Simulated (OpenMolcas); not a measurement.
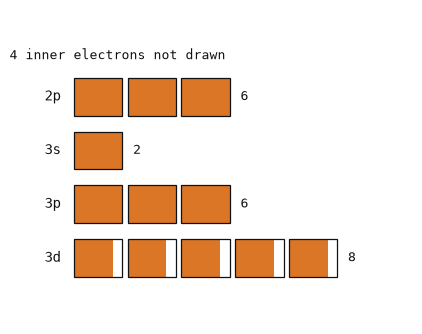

Fig. 1: The outer shells of the leading configuration of the lowest level: a box for each of the 2l + 1 orbitals, shaded by the share of the shell that is filled, with the electron count at the right.

Ni²⁺: multiconfigurational calculation

- system: Ni²⁺, among 3 point charges of −2.5 e at 1.81 Å, trigonal planar (D3h), whose field is part of the energies.
- method: state-averaged CASSCF, active space 8 electrons in the shell 3d, basis ANO-RCC-VDZP, DKH2 scalar Hamiltonian, spin-orbit coupling by RASSI with atomic mean-field integrals (OpenMolcas)

**Key numbers**

```tsv
quantity	value
outcome	converged
energy of the lowest spin-free term	−1522.64578 hartree
energy of the lowest spin-orbit level	−1522.64930 hartree
largest spread among components of a term	0.0 cm⁻¹
hardware	1 CPU thread, shared host
wall time	4.5 s
```

**Notes**

Without dynamic correlation the splittings between terms come out too large, often by 20 to 50 %. Limits: point charges lack covalency, field too small at true ligand charges.

**Input file**
```
&GATEWAY
Coord
1

Ni 0.0 0.0 0.0
Basis=ANO-RCC-VDZP
Group=NoSym
NoMove
AngMom=0.0 0.0 0.0
AMFI
XField
3 Angstrom 0
1.810000 0.000000 0.000000 -2.500000
-0.905000 1.567506 0.000000 -2.500000
-0.905000 -1.567506 0.000000 -2.500000
&SEWARD
&RASSCF
FileOrb=start.orb
Symmetry=1
Spin=3
nActEl=8 0 0
Inactive=9
Ras2=5
CIRoot=10 10 1
SDav=10
CIMx=300
Iter=120 100
PrWF=0.3
OrbListing=Nothing
MaxOrb=0
>>> COPY $Project.JobIph JOB001
&RASSCF
FileOrb=start.orb
Symmetry=1
Spin=1
nActEl=8 0 0
Inactive=9
Ras2=5
CIRoot=15 15 1
SDav=15
CIMx=300
Iter=120 100
PrWF=0.3
OrbListing=Nothing
MaxOrb=0
>>> COPY $Project.JobIph JOB002
&RASSI
NrOfJobIphs=2 10 15
1 2 3 4 5 6 7 8 9 10
1 2 3 4 5 6 7 8 9 10 11 12 13 14 15
IphNames
JOB001
JOB002
EJob
SpinOrbit
DIPRint=1.0
SOCoupling=1000.0
Subsets=2
Property=9
'ANGMOM' 1 'ANGMOM' 2 'ANGMOM' 3 'MLTPL  1' 1 'MLTPL  1' 2 'MLTPL  1' 3
'AMFI' 1 'AMFI' 2 'AMFI' 3
SOProperty=3
'ANGMOM' 1 'ANGMOM' 2 'ANGMOM' 3
```

The file start.orb holds starting orbitals from an earlier step. A driver script formed the levels outside the program, from RASSI's spin-orbit matrix and the active-space energies, averaged over the components of each term or state.

Command:
```bash
OMP_NUM_THREADS=1 MOLCAS_MEM=1689 MOLCAS_PROJECT=a pymolcas a.inp > a.log  # once for each step of the input, in one work folder
```

**Log (extracts)**
```
--- SEWARD ---
Basis set label: NI.ANO-RCC...5S4P2D1F.

      Electronic valence basis set:
      ------------------
      Associated Effective Charge  28.000000 au
      Associated Actual Charge     28.000000 au
      Nuclear Model: Point charge

      Shell  nPrim  nBasis  Cartesian Spherical Contaminant
         s      21       5        X
         p      15       4        X
         d      10       2                 X
         f       6       1                 X
                  Relativistic Douglas-Kroll-Hess integrals:
                    - DKH order of Hamiltonian: 2
                    - DKH order of Properties : 0
                  Atomic mean-field integrals
--- RASSCF ---
Wave function specifications:
      -----------------------------

      Number of closed shell electrons          18
      Number of electrons in active shells       8
      Max number of holes in RAS1 space          0
      Max nr of electrons in RAS3 space          0
      Number of inactive orbitals                9
      Number of active orbitals                  5
      Number of secondary orbitals              20
      Spin quantum number                      1.0
      State symmetry                             1
Orbital specifications:
      -----------------------

      Symmetry species                           1
                                                 a
      Frozen orbitals                            0
      Inactive orbitals                          9
      Active orbitals                            5
      RAS1 orbitals                              0
      RAS2 orbitals                              5
      RAS3 orbitals                              0
      Secondary orbitals                        20
      Deleted orbitals                           0
      Number of basis functions                 34
      Number of CSFs                            10
      Number of root(s) required                10
      Iter CI   SX   CI       RASSCF       Energy    max ROT     max BLB   max BLB  Level Ln srch  Step   QN
          iter iter root      energy       change     param      element    value   shift minimum  type update
 Nr of preliminary CI iterations:   1
      Total energies have been shifted. Add                -1000.00 au
        1   1    8    0  -522.47620470    0.00E+00  -9.11E-02   14  27 1  3.66E-01*  0.15   0.00    SX    NO
        2   1    9    0  -522.54306492   -6.69E-02* -6.35E-02    9  22 1  2.58E-01*  0.42   0.00    SX    NO
        3   1    9    0  -522.57161406   -2.85E-02*  4.28E-02    7  20 1 -1.78E-01*  0.18   0.00    SX    NO
        4   1    9    0  -522.57978649   -8.17E-03* -3.75E-02    9  22 1  1.43E-01*  0.36   0.00    SX    NO
        5   1    9    0  -522.58662079   -6.83E-03* -1.51E-02    7  20 1 -1.20E-01*  0.20   0.57    LS   YES
        6   1    8    0  -522.59632471   -9.70E-03*  1.18E-02   12  15 1 -1.65E-02*  0.26   1.08    QN   YES
        7   1    7    0  -522.59688767   -5.63E-04*  1.10E-02   12  15 1 -9.94E-03*  0.27   1.95    LS   YES
        8   1    8    0  -522.59706258   -1.75E-04* -4.44E-03    9  22 1  7.62E-03*  0.27   1.03    QN   YES
        9   1    7    0  -522.59711968   -5.71E-05* -1.11E-03   12  25 1 -1.79E-03*  0.27   1.26    QN   YES
       10   1    6    0  -522.59712415   -4.48E-06*  2.98E-04   14  17 1 -3.85E-04*  0.27   1.16    QN   YES
       11   1    6    0  -522.59712452   -3.66E-07* -1.35E-04    7  20 1 -1.33E-04*  0.27   1.33    QN   YES
       12   1    5    0  -522.59712456   -4.37E-08* -4.01E-05   12  25 1  2.85E-05   0.27   1.11    QN   YES
       13   1    5    0  -522.59712457   -2.52E-09  -3.21E-05   12  16 1  1.20E-05   0.27   1.53    QN   YES
      Convergence after 13 iterations
       14   1    5    0  -522.59712457   -7.10E-10  -3.21E-05    9  22 1  5.35E-06   0.27   1.53    QN   YES
      Natural orbitals and occupation numbers for root  1
      sym 1:   1.178015   1.821985   2.000000   1.821985   1.178015
      Natural orbitals and occupation numbers for root  2
      sym 1:   1.500000   1.500000   2.000000   1.500000   1.500000
      Natural orbitals and occupation numbers for root  3
      sym 1:   1.500000   1.500000   2.000000   1.500000   1.500000
::    RASSCF root number  1 Total energy:  -1522.64578042
::    RASSCF root number  2 Total energy:  -1522.64439188
::    RASSCF root number  3 Total energy:  -1522.64432633
::    RASSCF root number  4 Total energy:  -1522.62465948
::    RASSCF root number  5 Total energy:  -1522.62465948
::    RASSCF root number  6 Total energy:  -1522.61998550
::    RASSCF root number  7 Total energy:  -1522.61998550
::    RASSCF root number  8 Total energy:  -1522.55350196
::    RASSCF root number  9 Total energy:  -1522.49697756
::    RASSCF root number 10 Total energy:  -1522.49697756
--- RASSCF ---
Wave function specifications:
      -----------------------------

      Number of closed shell electrons          18
      Number of electrons in active shells       8
      Max number of holes in RAS1 space          0
      Max nr of electrons in RAS3 space          0
      Number of inactive orbitals                9
      Number of active orbitals                  5
      Number of secondary orbitals              20
      Spin quantum number                      0.0
      State symmetry                             1
Orbital specifications:
      -----------------------

      Symmetry species                           1
                                                 a
      Frozen orbitals                            0
      Inactive orbitals                          9
      Active orbitals                            5
      RAS1 orbitals                              0
      RAS2 orbitals                              5
      RAS3 orbitals                              0
      Secondary orbitals                        20
      Deleted orbitals                           0
      Number of basis functions                 34
      Number of CSFs                            15
      Number of root(s) required                15
      Iter CI   SX   CI       RASSCF       Energy    max ROT     max BLB   max BLB  Level Ln srch  Step   QN
          iter iter root      energy       change     param      element    value   shift minimum  type update
 Nr of preliminary CI iterations:   1
      Total energies have been shifted. Add                -1000.00 au
        1   1    8    0  -522.51351253    0.00E+00   3.46E-03   14  27 1 -1.26E-02*  0.26   0.00    SX    NO
        2   1    8    0  -522.51359587   -8.33E-05* -2.35E-03    7  22 1 -1.12E-02*  0.25   0.00    SX    NO
        3   1    8    0  -522.51361337   -1.75E-05*  2.03E-03    8  21 1  7.67E-03*  0.26   0.00    SX    NO
        4   1    8    0  -522.51362487   -1.15E-05* -1.82E-03    7  22 1 -7.31E-03*  0.25   0.00    SX    NO
        5   1    8    0  -522.51363317   -8.30E-06*  8.54E-04    8  21 1  6.36E-03*  0.26   0.53    LS   YES
        6   1    6    0  -522.51366440   -3.12E-05*  1.50E-04   12  15 1 -1.36E-04*  0.25   1.00    QN   YES
        7   1    5    0  -522.51366447   -6.91E-08*  1.68E-04   12  15 1 -6.94E-05   0.25   2.12    LS   YES
        8   1    5    0  -522.51366450   -2.68E-08*  4.29E-05   14  27 1  4.87E-05   0.25   1.00    QN   YES
        9   1    5    0  -522.51366450   -4.41E-09   3.77E-05   12  16 1 -1.35E-05   0.25   1.60    QN   YES
      Convergence after  9 iterations
       10   1    5    0  -522.51366450   -1.16E-09   3.77E-05   13  26 1 -5.30E-06   0.25   1.60    QN   YES
      Natural orbitals and occupation numbers for root  1
      sym 1:   1.871363   1.188118   1.881037   1.871363   1.188118
      Natural orbitals and occupation numbers for root  2
      sym 1:   1.999998   0.999996   2.000000   1.999998   1.000009
      Natural orbitals and occupation numbers for root  3
      sym 1:   1.999998   0.999990   2.000000   1.999998   1.000015
::    RASSCF root number  1 Total energy:  -1522.58783780
::    RASSCF root number  2 Total energy:  -1522.58437127
::    RASSCF root number  3 Total energy:  -1522.58437127
::    RASSCF root number  4 Total energy:  -1522.56735128
::    RASSCF root number  5 Total energy:  -1522.56735128
::    RASSCF root number  6 Total energy:  -1522.54084294
::    RASSCF root number  7 Total energy:  -1522.54084294
::    RASSCF root number  8 Total energy:  -1522.53038019
::    RASSCF root number  9 Total energy:  -1522.53003119
::    RASSCF root number 10 Total energy:  -1522.48499398
::    RASSCF root number 11 Total energy:  -1522.48499398
::    RASSCF root number 12 Total energy:  -1522.45959660
::    RASSCF root number 13 Total energy:  -1522.45959660
::    RASSCF root number 14 Total energy:  -1522.45087964
::    RASSCF root number 15 Total energy:  -1522.33152662
--- RASSI ---
SPIN-FREE ENERGIES:
  (Shifted by EMIN (a.u.) =      -1522.6457804174)

 SF State       Relative EMIN(au)   Rel lowest level(eV)    D:o, cm**(-1)      L_eff

     1             0.0000000000        0.0000000000              0.0000         2.4
     2             0.0013885409        0.0377841228            304.7495         3.0
     3             0.0014540832        0.0395676195            319.1344         3.0
     4             0.0211209356        0.5747299359           4635.5096         2.8
     5             0.0211209356        0.5747299359           4635.5096         2.8
     6             0.0257949206        0.7019155481           5661.3307         3.0
     7             0.0257949206        0.7019155481           5661.3307         3.0
    11             0.0579426192        1.5766989912          12716.9350         2.1
    12             0.0614091495        1.6710280850          13477.7504         4.0
    13             0.0614091495        1.6710280850          13477.7504         4.0
    14             0.0784291409        2.1341656472          17213.2068         2.1
    15             0.0784291409        2.1341656472          17213.2068         2.1
     8             0.0922784562        2.5110247136          20252.7802         1.9
    16             0.1049374802        2.8554943058          23031.1148         2.2
    17             0.1049374802        2.8554943058          23031.1148         2.2
    18             0.1154002286        3.1402001924          25327.4226         4.0
    19             0.1157492262        3.1496969012          25404.0187         4.0
    10             0.1488028552        4.0491319673          32658.4518         1.3
     9             0.1488028552        4.0491319673          32658.4518         1.3
    20             0.1607864365        4.3752218258          35288.5439         3.8
    21             0.1607864365        4.3752218258          35288.5439         3.8
    22             0.1861838183        5.0663197936          40862.6249         3.8
    23             0.1861838192        5.0663198160          40862.6251         3.8
    24             0.1949007736        5.3035202301          42775.7754         3.8
    25             0.3142537995        8.5512815170          68970.7368         0.3
     Dipole printing threshold changed to   1.00000000E+00

++ Dipole transition strengths (spin-free states):
   -----------------------------------------------
     for osc. strength at least  1.00000000E+00

  ( Max oscillator strength is only    3.7951981673079085E-005 )
--
Eigenvalues of complex Hamiltonian:
   -----------------------------------
  (Shifted by EMIN (a.u.) =      -1522.6457804174)

 SO State       Relative EMIN(au)   Rel lowest level(eV)    D:o, cm**(-1)     J-value

     1            -0.0035176898        0.0000000000              0.0000         1.5
     2            -0.0035176898        0.0000000000              0.0000         1.5
     3            -0.0013173944        0.0598730878            482.9090         3.0
     4            -0.0005114090        0.0818050686            659.8024         2.8
     5            -0.0005114090        0.0818050684            659.8024         2.8
     6             0.0010517487        0.1243407574           1002.8758         1.9
     7             0.0011162239        0.1260952166           1017.0265         1.9
     8             0.0057412238        0.2519478762           2032.0967         1.8
     9             0.0057412238        0.2519478760           2032.0967         1.8
    10             0.0181103657        0.5885293722           4746.8095         3.2
    11             0.0181103657        0.5885293726           4746.8095         3.2
    12             0.0202413860        0.6465173903           5214.5144         3.1
    13             0.0202413861        0.6465173909           5214.5144         3.1
    14             0.0227920368        0.7159241330           5774.3176         2.4
    15             0.0227927668        0.7159439964           5774.4778         2.4
    16             0.0228092344        0.7163921045           5778.0920         2.8
    17             0.0231569608        0.7258542206           5854.4091         2.5
    18             0.0272592199        0.8374823791           6754.7509         2.1
    19             0.0272592199        0.8374823788           6754.7509         2.1
    20             0.0298229246        0.9072443377           7317.4191         2.1
    21             0.0298229246        0.9072443373           7317.4191         2.1
    22             0.0586648522        1.6920731684          13647.4905         2.1
    23             0.0615631107        1.7709388004          14283.5847         1.6
    24             0.0615631107        1.7709388004          14283.5847         1.6
    25             0.0780798371        2.2203818223          17908.5871         2.0
    26             0.0780798371        2.2203818221          17908.5871         2.0
    27             0.0922576589        2.6061800075          21020.2594         2.3
    28             0.0930515063        2.6277816947          21194.4887         2.1
    29             0.0930515063        2.6277816945          21194.4887         2.1
    30             0.1048048882        2.9476075092          23774.0579         1.4
    31             0.1048048882        2.9476075092          23774.0579         1.4
    32             0.1154931436        3.2384497566          26119.8588         2.8
    33             0.1158418041        3.2479372912          26196.3809         2.8
    34             0.1473460393        4.1052112049          33110.7613         1.4
    35             0.1473460393        4.1052112049          33110.7613         1.4
    36             0.1488794036        4.1469361720          33447.2959         1.5
    37             0.1488794036        4.1469361720          33447.2959         1.5
    38             0.1502407320        4.1839798045          33746.0729         1.2
    39             0.1503616544        4.1872702717          33772.6124         1.3
    40             0.1611401457        4.4805679603          36138.2177         3.2
    41             0.1611401457        4.4805679603          36138.2177         3.2
Weights of the five most important spin-orbit-free states for each spin-orbit state.

 SO State  Total energy (au)           Spin-free states, spin, and weights
 -------------------------------------------------------------------------------------------------------
    1        -0.003518       2 1.0  0.5023    3 1.0  0.4953   12 0.0  0.0020   13 0.0  0.0004    7 1.0  0.0000
    2        -0.003518       2 1.0  0.5023    3 1.0  0.4953   13 0.0  0.0020   12 0.0  0.0004    6 1.0  0.0000
    3        -0.001317       1 1.0  0.9621    4 1.0  0.0150    5 1.0  0.0150   11 0.0  0.0077   24 0.0  0.0000
    4        -0.000511       1 1.0  0.9765    5 1.0  0.0228   15 0.0  0.0003    6 1.0  0.0001    7 1.0  0.0001
    5        -0.000511       1 1.0  0.9765    4 1.0  0.0228   14 0.0  0.0003    7 1.0  0.0001    6 1.0  0.0001
    6         0.001052       2 1.0  0.9854    6 1.0  0.0072    7 1.0  0.0072   19 0.0  0.0003    1 1.0  0.0000
    7         0.001116       3 1.0  0.9853    6 1.0  0.0072    7 1.0  0.0072   18 0.0  0.0003    1 1.0  0.0000
    8         0.005741       3 1.0  0.4945    2 1.0  0.4875    7 1.0  0.0160   16 0.0  0.0010    5 1.0  0.0004
    9         0.005741       3 1.0  0.4945    2 1.0  0.4875    6 1.0  0.0160   17 0.0  0.0010    5 1.0  0.0004
   10         0.018110       5 1.0  0.4283    4 1.0  0.4283    7 1.0  0.1370    3 1.0  0.0027    2 1.0  0.0027
   11         0.018110       4 1.0  0.4283    5 1.0  0.4283    6 1.0  0.1370    3 1.0  0.0027    2 1.0  0.0027
   12         0.020241       5 1.0  0.8710    7 1.0  0.0519    6 1.0  0.0519    1 1.0  0.0221   15 0.0  0.0021
```

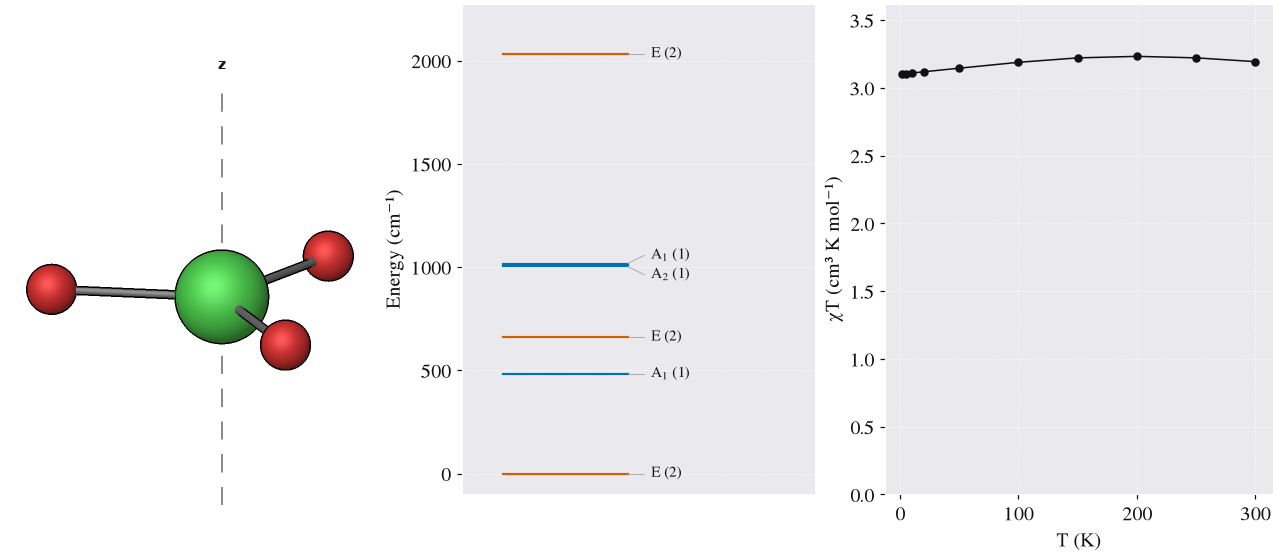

Fig. 2: Ni²⁺ (3d⁸) among 3 point charges of −2.5 e at 1.81 Å, arranged as: trigonal planar (D3h), with its levels and susceptibility. Labels give the representation in O, Td, D4 or D3 as the site allows (double group for half-integer spin) where it could be assigned and, in brackets, the degeneracy; spin-free states, where drawn, share the zero of the spin-orbit levels. Powder susceptibility by Van Vleck's formula. The ground level is E, doubly degenerate, 100 % from states of spin multiplicity 3. Its principal g values are 0.00, 0.00 and 9.96, easy-axis. The next level lies at 483 cm⁻¹ (A₁). χT is 3.10 cm³ K mol⁻¹ at 2 K and 3.19 at 300 K, an effective moment of 5.05 μB.
